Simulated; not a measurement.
Consider CsK3.

Space group Fm-3m. The cell comes from a database of computed structures, not from a measurement.

Input file:

```
crystal:
  lattice:
    - [0.0, 5.54686243, 5.54686243]
    - [5.54686243, 0.0, 5.54686243]
    - [5.54686243, 5.54686243, 0.0]
  atoms:
    - { symbol: K, position: [0.25, 0.25, 0.25] }
    - { symbol: K, position: [0.75, 0.75, 0.75] }
    - { symbol: K, position: [0.5, 0.5, 0.5] }
    - { symbol: Cs, position: [0.0, 0.0, 0.0] }
basis:
  ecutwfc: 500
  fft_grid_basis: typed
kpoints:
  mp_grid: { grid: [6, 6, 6] }
hamiltonian:
  xc: r2scan
  pseudopotentials: { kind: paw }
scf:
  occupations: { method: gaussian, width: 0.05 }
output:
  forces: true
  stress: true
  eigenvalues: true
  bader: true
  write_density: true
  volumetric_format: npy
  elf: true
```

Run with:

```sh
dft run input.yaml --threads 1 --pin off --max-ram 2560MiB --backend cpu --events-out ev --progress --plain --runs-dir out
```

The picture shows the conventional cell (a = 11.09 Å, b = 11.09 Å, c = 11.09 Å, α = 90.00°, β = 90.00°, γ = 90.00°).

Level of theory: DFT r2SCAN, scalar-relativistic, plane waves, PAW.

**How does the converged density differ from a superposition of free atoms?**

Over the whole cell, outside the masked cores, the largest gain, 0.004 e/Å³, lies 2.9 Å from a potassium nucleus, and the largest loss, 0.004 e/Å³, lies 1.4 Å from a potassium nucleus.
In all about 0.09 e an atom is rearranged against the free atoms.

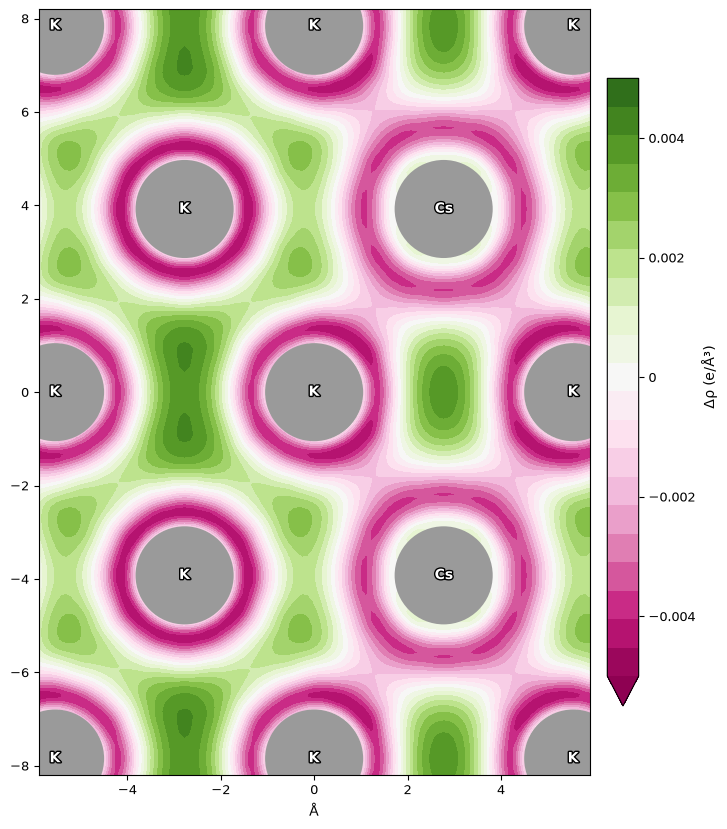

Computed deformation density: a map on the (101) plane of the conventional cell, with grey discs over the atomic cores.

Cores are masked to 1.0 Å (K) and 1.0 Å (Cs).

Core electrons are frozen (PAW), so the fields are smoothed inside the atomic spheres.

The run behind this (4 atoms in its input) needed 69 s (wall time) on one thread of Arm Neoverse N1, with a peak memory of 1.5 GiB. The host was shared with other jobs. The program was a development build.
